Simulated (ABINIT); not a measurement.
## PbS (Galena): a self-consistent loop beyond G0W0, cycle by cycle

Aim: iterate the self-energy on PbS (Galena) and follow the gap from cycle to cycle.

Calculated with ABINIT 10.8.3; PBE and many-body steps on it, plane waves.

The database entry behind the starting cell differs from later determinations by our own check (about 0.1 % short), so it need not match the best structure at ambient conditions.

### 1. The structure

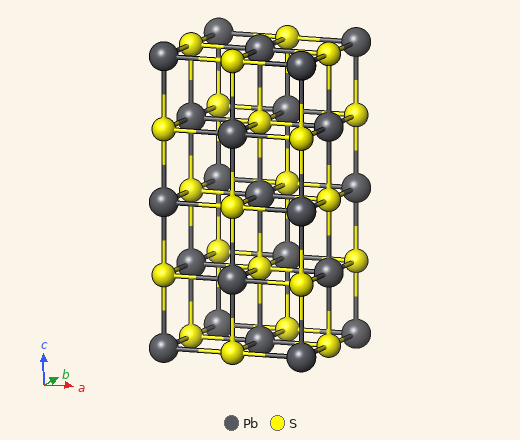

The starting structure, seen slightly off an axis (lead dark grey, sulfur yellow). 1×1×2 cells are drawn. This picture shows the conventional cell, with its axes. Some periodic images of atoms are drawn too.

As a file:

```cif
data_structure
_symmetry_space_group_name_H-M 'Fm-3m'
_symmetry_Int_Tables_number 225
_cell_length_a 5.9315
_cell_length_b 5.9315
_cell_length_c 5.9315
_cell_angle_alpha 90.000
_cell_angle_beta 90.000
_cell_angle_gamma 90.000
_cell_volume 208.69
loop_
_atom_site_label
_atom_site_type_symbol
_atom_site_symmetry_multiplicity
_atom_site_Wyckoff_symbol
_atom_site_fract_x
_atom_site_fract_y
_atom_site_fract_z
_atom_site_occupancy
Pb1 Pb 4 a 0.00000 0.00000 0.00000 1
S1 S 4 b 0.50000 0.00000 0.00000 1
```

The cell and positions come from the Crystallography Open Database and are kept as given unless a step says otherwise. Spin-orbit coupling is left out unless a step names it.

### 2. Empty states on the mesh, 4×4×4 mesh, 158 bands

This step: ABINIT 10.8.3; DFT, PBE, plane waves, norm-conserving pseudopotentials.

The sums over transitions need many empty states on a uniform mesh; this step solves for them.

run.abi

```
acell 3*1.0 Angstrom
rprim 
  0.000000000000 2.965750000000 2.965750000000
  2.965750000000 -0.000000000000 2.965750000000
  2.965750000000 2.965750000000 0.000000000000
ntypat 2
znucl 82 16
natom 2
typat 1 2
xred 
  0.000000000000 0.000000000000 0.000000000000
  0.500000000000 0.500000000000 0.500000000000
pp_dirpath "pseudos"
pseudos "Pb.upf, S.upf"
ecut 32
ngkpt 4 4 4
nshiftk 1
shiftk 0 0 0
kptopt 1
chksymbreak 0
irdden 1
istwfk *1
nband 158
prtvol 0
optdriver 6
gwr_task "HDIAGO"
paral_kgb 0
occopt 1
indata_prefix "in"
outdata_prefix "out"
tmpdata_prefix "tmp"
```

On the command line:

```
$ OMP_NUM_THREADS=1 mpirun -n 4 abinit run.abi > log
```

What it wrote:

```text
.Version 10.8.3 of ABINIT. v10.8.2 released Aug 2026.

 Symmetries : space group Fm -3 m (#225); Bravais cF (face-center cubic)
[... echo of the input left out ...]
== DATASET  1 ==================================================================
-   mpi_nproc: 4, omp_nthreads: 1 (-1 if OMP is not activated)

--- !DatasetInfo
iteration_state: {dtset: 1, }
dimensions: {natom: 2, nkpt: 8, mband: 158, nsppol: 1, nspinor: 1, nspden: 1, mpw: 3071, }
cutoff_energies: {ecut:  32.0, pawecutdg:  -1.0, }
[...]
Direct band gap semiconductor
 Fundamental gap:     0.362 (eV)
   VBM:     7.111 (eV) at k: [ 5.0000E-01,  0.0000E+00,  0.0000E+00]
   CBM:     7.473 (eV) at k: [ 5.0000E-01,  0.0000E+00,  0.0000E+00]
 Direct gap:         0.362 (eV) at k: [ 5.0000E-01,  0.0000E+00,  0.0000E+00]

== END DATASET(S) ==============================================================
================================================================================

 -outvars: echo values of variables after computation  --------
           etotal      0.0000000000E+00
            nband         158
             nkpt           8
          spgroup         225
 [... the other variables as echoed above ...]

 Calculation completed.
```

Run time: 51 s. Hardware: 4 MPI ranks of Arm Neoverse V1, shared host; peak memory 2.2 GiB.

This step gave:

```yaml
gap: 0.3621 eV
k_of_the_valence_top: 0.5, 0, 0
k_of_the_conduction_bottom: 0.5, 0, 0
least_direct_gap: 0.3621 eV
k_points_computed: 8
lowest_point_of_the_top_converged_band_above_the_valence_top: 97.3208 eV
```

On this mesh the gap is 0.362 eV.

The density comes from a self-consistent run that is not shown.

### 3. Screening, 4×4×4 mesh, 150 bands, screening to 163.3 eV

The RPA dielectric matrix is built and inverted for each q.

This step: RPA screening on PBE, plane waves, norm-conserving pseudopotentials.

run.abi, as its differences from that of step 2:

```diff
@@ -20,10 +20,11 @@
 chksymbreak 0
-irdden 1
 istwfk *1
-nband 158
-prtvol 0
-optdriver 6
-gwr_task "HDIAGO"
-paral_kgb 0
 occopt 1
+irdwfk 1
+optdriver 3
+nband 150
+ecuteps 6
+inclvkb 2
+awtr 1
+symchi 1
 indata_prefix "in"
```

What it wrote:

```text
.Version 10.8.3 of ABINIT. v10.8.2 released Aug 2026.

 Symmetries : space group Fm -3 m (#225); Bravais cF (face-center cubic)
[... echo of the input left out ...]
== DATASET  1 ==================================================================
-   mpi_nproc: 4, omp_nthreads: 1 (-1 if OMP is not activated)

--- !DatasetInfo
iteration_state: {dtset: 1, }
dimensions: {natom: 2, nkpt: 8, mband: 150, nsppol: 1, nspinor: 1, nspden: 1, mpw: 3071, }
cutoff_energies: {ecut:  32.0, pawecutdg:  -1.0, }
electrons: {nelect:   2.80000000E+01, charge:   0.00000000E+00, occopt:   1.00000000E+00, tsmear:   1.00000000E-02, }

 SCREENING: Calculation of the susceptibility and dielectric matrices

 Based on a program developped by R.W. Godby, V. Olevano, G. Onida, and L. Reining.
 Incorporated in ABINIT by V. Olevano, G.-M. Rignanese, and M. Torrent.
.Using double precision arithmetic ; gwpc =  8

[... cell and pseudopotentials left out ...]
--------------------------------------------------------------------------------

 ==== K-mesh for the wavefunctions ====
 Number of points in the irreducible wedge :     8
[... list of points left out ...]
 Together with 48 symmetry operations and time-reversal symmetry
 yields    64 points in the full Brillouin Zone.

 ==== Q-mesh for the screening function ====
 Number of points in the irreducible wedge :     8
[... list of points left out ...]
 Together with 48 symmetry operations and time-reversal symmetry
 yields    64 points in the full Brillouin Zone.

 setmesh: FFT mesh size selected  =    30x   30x   30
          total number of points  =        27000

 vcoul_init : cutoff-mode = AUXILIARY_FUNCTION
 q-points for optical limit:   1
     1)      0.000010    0.000020    0.000030

- screening: taking advantage of time-reversal symmetry
- Maximum band index for partially occupied states nbvw = 14
- Remaining bands to be divided among processors   nbcw = 136
- Number of bands treated by each node ~34

 Number of electrons calculated from density =   28.0000; Expected =   28.0000
 average of density, n =  0.079529
 r_s =    1.4425
 omega_plasma =   27.2032 [eV]

 calculating chi0 at frequencies [eV] :
  1    0.000000E+00    0.000000E+00
  2    0.000000E+00    2.720317E+01

--------------------------------------------------------------------------------
  q-point number  1        q = ( 0.000000, 0.000000, 0.000000) [r.l.u.]
--------------------------------------------------------------------------------
[... chi0 elements left out ...]
 For q-point:  0.000010 0.000020 0.000030
  dielectric constant =  71.2240
  dielectric constant without local fields =  77.8863

  Average fulfillment of the sum rule on Im[epsilon] for q-point    1 :     80.48  [%]
[... wings left out ...]
  q-point number  2        q = ( 0.250000, 0.000000, 0.000000) [r.l.u.]
--------------------------------------------------------------------------------
[... chi0 elements left out ...]
  Average fulfillment of the sum rule on Im[epsilon] for q-point    2 :     90.61  [%]

 [... 6 further q-points ...]
```

The job ended after 55 s (4 MPI ranks; peak memory 1.1 GiB; 3.6 min of CPU time).

This step gave:

```yaml
eps_infinity_with_local_fields_on_this_mesh_along_the_program_s_q_direction: 71.22
the_same_without_local_fields: 77.89
plasma_frequency: 27.20 eV
plane_waves_in_the_screening_matrix: 259
```

Local fields lower ε∞ by 9 %. On a Γ-centred mesh this coarse the value itself is usually too large, while a short band sum pulls it down.

### 4. G0W0

The self-energy is evaluated for the states that the input lists, and the levels follow from it, in one-shot runs by the linearised quasiparticle equation.

This step: G0W0 on PBE, plane waves, norm-conserving pseudopotentials.

run.abi, as its differences from that of step 3:

```diff
@@ -23,8 +23,17 @@
 irdwfk 1
-optdriver 3
+optdriver 4
 nband 150
+gwcalctyp 0
+ecutsigx 32
+symsigma 1
+nkptgw 2
+kptgw 
+  0.5000000000 0.0000000000 0.0000000000
+  0.0000000000 0.0000000000 0.0000000000
+bdgw 
+  12 17
+  12 17
 ecuteps 6
-inclvkb 2
-awtr 1
-symchi 1
+irdscr 1
+ppmodel 1
 indata_prefix "in"
```

What it wrote:

```text
.Version 10.8.3 of ABINIT. v10.8.2 released Aug 2026.

 Symmetries : space group Fm -3 m (#225); Bravais cF (face-center cubic)
[... echo of the input left out ...]
== DATASET  1 ==================================================================
-   mpi_nproc: 4, omp_nthreads: 1 (-1 if OMP is not activated)

--- !DatasetInfo
iteration_state: {dtset: 1, }
dimensions: {natom: 2, nkpt: 8, mband: 150, nsppol: 1, nspinor: 1, nspden: 1, mpw: 3071, }
cutoff_energies: {ecut:  32.0, pawecutdg:  -1.0, }
electrons: {nelect:   2.80000000E+01, charge:   0.00000000E+00, occopt:   1.00000000E+00, tsmear:   1.00000000E-02, }

 SIGMA: Calculation of the GW corrections

 Based on a program developped by R.W. Godby, V. Olevano, G. Onida, and L. Reining.
 Incorporated in ABINIT by V. Olevano, G.-M. Rignanese, and M. Torrent.
.Using double precision arithmetic ; gwpc =  8

[... cell and pseudopotentials left out ...]
--------------------------------------------------------------------------------

 ==== K-mesh for the wavefunctions ====
 Number of points in the irreducible wedge :     8
[... list of points left out ...]
 Together with 48 symmetry operations and time-reversal symmetry
 yields    64 points in the full Brillouin Zone.

 ==== Q-mesh for screening function ====
 Number of points in the irreducible wedge :     8
[... list of points left out ...]
 Together with 48 symmetry operations and time-reversal symmetry
 yields    64 points in the full Brillouin Zone.

 vcoul_init : cutoff-mode = AUXILIARY_FUNCTION
 q-points for optical limit:   1
     1)      0.000010    0.000020    0.000030
 setmesh: FFT mesh size selected  =    45x   45x   45
          total number of points  =        91125

 Number of electrons calculated from density =   28.0000; Expected =   28.0000
 average of density, n =  0.079529
 r_s =    1.4425
 omega_plasma =   27.2032 [eV]

 === KS Band Gaps ===
  >>>> For spin  1
   Minimum direct gap =   0.3621 [eV], located at k-point      :   0.5000  0.0000  0.0000
   Fundamental gap    =   0.3621 [eV], Top of valence bands at :   0.5000  0.0000  0.0000
                                       Bottom of conduction at :   0.5000  0.0000  0.0000
 SIGMA fundamental parameters:
 PLASMON POLE MODEL  1
 number of plane-waves for SigmaX                 3071
 number of plane-waves for SigmaC and W            259
 number of plane-waves for wavefunctions          3071
 number of bands                                   150
 number of independent spin polarizations            1
 number of spinorial components                      1
 number of k-points in IBZ                           8
 number of q-points in IBZ                           8
 number of symmetry operations                      48
 number of k-points in BZ                           64
 number of q-points in BZ                           64
 number of frequencies for dSigma/dE                 9
 frequency step for dSigma/dE [eV]                0.25
 number of omega for Sigma on real axis              0
 max omega for Sigma on real axis  [eV]           0.00
 zcut for avoiding poles [eV]                     0.10

 EPSILON^-1 parameters (SCR file):
 dimension of the eps^-1 matrix on file            259
 dimension of the eps^-1 matrix used               259
 number of plane-waves for wavefunctions          3071
 number of bands                                   150
 number of q-points in IBZ                           8
 number of frequencies                               2
 number of real frequencies                          1
 number of imag frequencies                          1

 matrix elements of self-energy operator (all in [eV])

 Perturbative Calculation

--- !SelfEnergy_ee
iteration_state: {dtset: 1, }
kpoint     : [   0.500,    0.000,    0.000, ]
spin       : 1
KS_gap     :    0.362
QP_gap     :    0.587
Delta_QP_KS:    0.225
data: !SigmaeeData |
     Band     E0 <VxcDFT>   SigX SigC(E0)      Z dSigC/dE  Sig(E)    E-E0       E
       12   5.324 -13.032 -15.902   2.068   0.766  -0.306 -13.646  -0.614   4.710
       13   5.324 -13.032 -15.902   2.068   0.766  -0.306 -13.646  -0.614   4.710
       14   7.111 -13.948 -15.279   0.842   0.782  -0.278 -14.330  -0.383   6.728
       15   7.473  -9.983  -6.606  -3.573   0.806  -0.240 -10.141  -0.158   7.316
       16   9.069 -10.961  -7.215  -3.722   0.806  -0.240 -10.941   0.020   9.089
       17   9.069 -10.961  -7.215  -3.722   0.806  -0.240 -10.941   0.020   9.089

--- !SelfEnergy_ee
iteration_state: {dtset: 1, }
kpoint     : [   0.000,    0.000,    0.000, ]
spin       : 1
KS_gap     :    7.387
QP_gap     :    8.165
Delta_QP_KS:    0.779
data: !SigmaeeData |
     Band     E0 <VxcDFT>   SigX SigC(E0)      Z dSigC/dE  Sig(E)    E-E0       E
[...]
15  12.321 -12.025  -7.002  -4.810   0.785  -0.274 -11.858   0.168  12.489
       16  12.321 -12.025  -7.002  -4.810   0.785  -0.274 -11.858   0.168  12.489
       17  12.321 -12.025  -7.002  -4.810   0.785  -0.274 -11.858   0.168  12.489

== END DATASET(S) ==============================================================
================================================================================

 -outvars: echo values of variables after computation  --------
           etotal      0.0000000000E+00
            nband         150
             nkpt           8
          spgroup         225
 [... the other variables as echoed above ...]

 Calculation completed.
```

Run time: 20 s. Hardware: 4 MPI ranks; peak memory 1.1 GiB; 78 s of CPU time.

This step gave:

```
G0W0 gap on the points computed              : 0.5880 eV
starting gap on the mesh                     : 0.3621 eV
k of the valence top                         : 0.5, 0, 0
k of the conduction bottom                   : 0.5, 0, 0
Z at the valence top                         : 0.782
Z at the conduction bottom                   : 0.806
least direct G0W0 gap on the computed points : 0.5880 eV
```

The gap on the mesh goes from 0.36 eV to 0.59 eV, a correction of +0.23 eV.

### 5. evGW0, cycle 1

This step: evGW0 on PBE, plane waves, norm-conserving pseudopotentials.

run.abi, as its differences from that of step 4:

```diff
@@ -25,12 +25,24 @@
 nband 150
-gwcalctyp 0
+gwcalctyp 10
 ecutsigx 32
 symsigma 1
-nkptgw 2
+nkptgw 8
 kptgw 
+  0.0000000000 0.0000000000 0.0000000000
+  0.2500000000 0.0000000000 0.0000000000
   0.5000000000 0.0000000000 0.0000000000
-  0.0000000000 0.0000000000 0.0000000000
+  0.2500000000 0.2500000000 0.0000000000
+  0.5000000000 0.2500000000 0.0000000000
+  -0.2500000000 0.2500000000 0.0000000000
+  0.5000000000 0.5000000000 0.0000000000
+  -0.2500000000 0.5000000000 0.2500000000
 bdgw 
-  12 17
-  12 17
+  11 21
+  11 21
+  11 21
+  11 21
+  11 21
+  11 21
+  11 21
+  11 21
 ecuteps 6
```

What it wrote:

```text
.Version 10.8.3 of ABINIT. v10.8.2 released Aug 2026.

 Symmetries : space group Fm -3 m (#225); Bravais cF (face-center cubic)
[... echo of the input left out ...]
== DATASET  1 ==================================================================
-   mpi_nproc: 4, omp_nthreads: 1 (-1 if OMP is not activated)

--- !DatasetInfo
iteration_state: {dtset: 1, }
dimensions: {natom: 2, nkpt: 8, mband: 150, nsppol: 1, nspinor: 1, nspden: 1, mpw: 3071, }
cutoff_energies: {ecut:  32.0, pawecutdg:  -1.0, }
electrons: {nelect:   2.80000000E+01, charge:   0.00000000E+00, occopt:   1.00000000E+00, tsmear:   1.00000000E-02, }

 SIGMA: Calculation of the GW corrections

 Based on a program developped by R.W. Godby, V. Olevano, G. Onida, and L. Reining.
 Incorporated in ABINIT by V. Olevano, G.-M. Rignanese, and M. Torrent.
.Using double precision arithmetic ; gwpc =  8

[... cell and pseudopotentials left out ...]
--------------------------------------------------------------------------------

 ==== K-mesh for the wavefunctions ====
 Number of points in the irreducible wedge :     8
[... list of points left out ...]
 Together with 48 symmetry operations and time-reversal symmetry
 yields    64 points in the full Brillouin Zone.

 ==== Q-mesh for screening function ====
 Number of points in the irreducible wedge :     8
[... list of points left out ...]
 Together with 48 symmetry operations and time-reversal symmetry
 yields    64 points in the full Brillouin Zone.

 vcoul_init : cutoff-mode = AUXILIARY_FUNCTION
 q-points for optical limit:   1
     1)      0.000010    0.000020    0.000030
 setmesh: FFT mesh size selected  =    45x   45x   45
          total number of points  =        91125

 Number of electrons calculated from density =   28.0000; Expected =   28.0000
[...]
spin       : 1
KS_gap     :    7.301
QP_gap     :    7.753
Delta_QP_KS:    0.452
data: !SigmaeeData |
     Band     E_DFT   <VxcDFT>   E(N-1)  <Hhartree>   SigX  SigC[E(N-1)]    Z     dSigC/dE  Sig[E(N)]  DeltaE  E(N)_pert E(N)_diago
[...]
--- !SelfEnergy_ee
iteration_state: {dtset: 1, }
kpoint     : [  -0.250,    0.500,    0.250, ]
spin       : 1
KS_gap     :    3.217
QP_gap     :    3.761
Delta_QP_KS:    0.544
data: !SigmaeeData |
     Band     E_DFT   <VxcDFT>   E(N-1)  <Hhartree>   SigX  SigC[E(N-1)]    Z     dSigC/dE  Sig[E(N)]  DeltaE  E(N)_pert E(N)_diago
[...]
20    19.018   -11.460    19.018    30.478    -5.250    -6.129     0.754    -0.326   -11.399     0.062    19.079    19.099
       21    19.196   -10.773    19.196    29.969    -4.350    -6.235     0.756    -0.322   -10.630     0.142    19.338    19.384

 New Fermi energy :        2.553989E-01 Ha ,    6.949757E+00 eV

 === QP Band Gaps ===
  >>>> For spin  1
   Minimum direct gap =   0.6558 [eV], located at k-point      :   0.5000  0.0000  0.0000
   Fundamental gap    =   0.6558 [eV], Top of valence bands at :   0.5000  0.0000  0.0000
                                       Bottom of conduction at :   0.5000  0.0000  0.0000

 writing QP data on file : out_QPS

 Convergence of QP corrections
 >>>>> For spin  1 <<<<<
.  kptgw no:  1; Maximum DeltaE = (   0.000   0.000) for band index:  4
.  kptgw no:  2; Maximum DeltaE = (  -0.611   0.000) for band index:  3
.  kptgw no:  3; Maximum DeltaE = (  -0.611   0.000) for band index:  1
[...]
.  kptgw no:  7; Maximum DeltaE = (  -0.613   0.000) for band index:  2
.  kptgw no:  8; Maximum DeltaE = (  -0.664   0.000) for band index:  2

== END DATASET(S) ==============================================================
================================================================================

 -outvars: echo values of variables after computation  --------
           etotal      0.0000000000E+00
            nband         150
             nkpt           8
          spgroup         225
 [... the other variables as echoed above ...]

 Calculation completed.
```

Wall time 3.8 min (4 MPI ranks); peak memory 1.4 GiB.

This step gave:

| Quantity | Value |
| --- | --- |
| quasiparticle gap on the mesh | 0.6560 eV |
| gap of the density functional on the mesh | 0.3621 eV |
| k of the valence top | 0.5, 0, 0 |
| k of the conduction bottom | 0.5, 0, 0 |
| Z at the valence top | 0.782 |
| Z at the conduction bottom | 0.806 |
| least direct quasiparticle gap on the computed points | 0.6560 eV |

Against G0W0 in ABINIT (4×4×4 mesh, 150 bands, screening to 163.3 eV, Godby-Needs plasmon pole), the gap moves by +0.068 eV. This first cycle still uses the starting levels; it takes the full correction, at all points of the mesh, and its linearised value is 0.588 eV.

### 6. evGW0, cycle 2

The corrected levels of the last cycle go back in.

run.abi, as its differences from that of step 5:

```diff
@@ -50,2 +50,3 @@
 ppmodel 1
+irdqps 1
 indata_prefix "in"
```

What it wrote:

```text
.Version 10.8.3 of ABINIT. v10.8.2 released Aug 2026.

 Symmetries : space group Fm -3 m (#225); Bravais cF (face-center cubic)
[... echo of the input left out ...]
== DATASET  1 ==================================================================
-   mpi_nproc: 4, omp_nthreads: 1 (-1 if OMP is not activated)

--- !DatasetInfo
iteration_state: {dtset: 1, }
dimensions: {natom: 2, nkpt: 8, mband: 150, nsppol: 1, nspinor: 1, nspden: 1, mpw: 3071, }
cutoff_energies: {ecut:  32.0, pawecutdg:  -1.0, }
[...]
.  kptgw no:  3; Maximum DeltaE = (   0.056   0.000) for band index:  2
[...]
.  kptgw no:  7; Maximum DeltaE = (   0.056   0.000) for band index:  2
.  kptgw no:  8; Maximum DeltaE = (   0.063   0.000) for band index:  2

== END DATASET(S) ==============================================================
================================================================================

 -outvars: echo values of variables after computation  --------
           etotal      0.0000000000E+00
            nband         150
             nkpt           8
          spgroup         225
 [... the other variables as echoed above ...]

 Calculation completed.
```

Run time: 3.8 min. Hardware: 4 MPI ranks; peak memory 1.4 GiB; 15 min of CPU time.

Numbers from this step:

```
quasiparticle gap on the mesh                         : 0.6300 eV
gap of the density functional on the mesh             : 0.3621 eV
k of the valence top                                  : 0.5, 0, 0
k of the conduction bottom                            : 0.5, 0, 0
least direct quasiparticle gap on the computed points : 0.6300 eV
```

Against the cycle before, the gap moves by −0.026 eV.

(Continued in part 2 of 3.)

[Paths, hosts, dates, memory and timing lines, banners, echoed tables and standing remarks are left out of the program output.]

[Logs are printed without paths, hosts, clocks, repeated set-up lines and the standing remarks that a program may print on its own settings, such as how far it seeks lower states.]

[Runs of the session that timed out or met a known fault of the program may be left out.]

[Hosts, paths, dates, database ids (printed as entryN), source tags and the programs' standing remarks are cut or masked in the printed files.]

[G0W0 gaps are taken among the corrected bands and points alone; a level outside them can change the order at an edge.]

[Where the unnamed code stands beside ABINIT at settings called matched, ABINIT's density can come from a denser mesh and the files from another edition; pairs whose starting gaps differed by over 0.03 eV were left out, so agreement reads better than it is.]
